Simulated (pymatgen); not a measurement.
# Replacing Cu by Mn in EuCuO₂: what the powder lines tell

EuCuO₂ in the trigonal space group R3̄m, a = 3.630 Å and c = 17.070 Å. Kinematic patterns for neutrons of 1.5402 Å, with 50 % of the Cu atoms replaced at random by Mn. Each pattern is scaled to its strongest line.

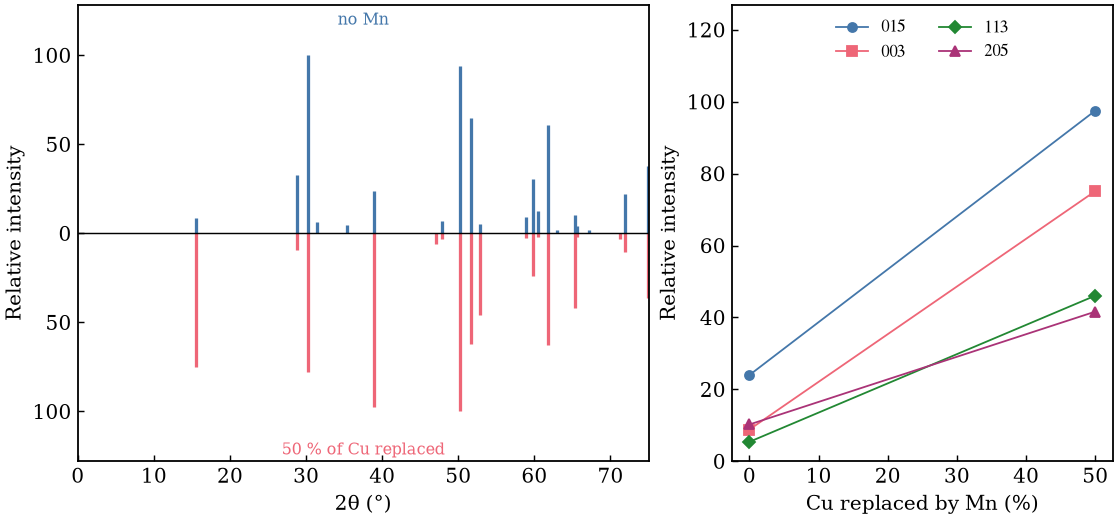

(015) at 38.90° changes most, from 24 % of the strongest line to 98 %. For neutrons Cu has a scattering length of 7.7 fm and Mn one of −3.7 fm, so the site's average goes to 2.0 fm. The cell was kept fixed, so the lines stay where they are; in a real solid solution the lattice constants would change too and shift them.

Values given without a source come from calculations.

Wall times of the underlying runs (pymatgen, neutron powder pattern, EuCuO2): 2 runs, 2.4 to 2.6 s each, on 1 thread of Arm Neoverse N1, shared host.
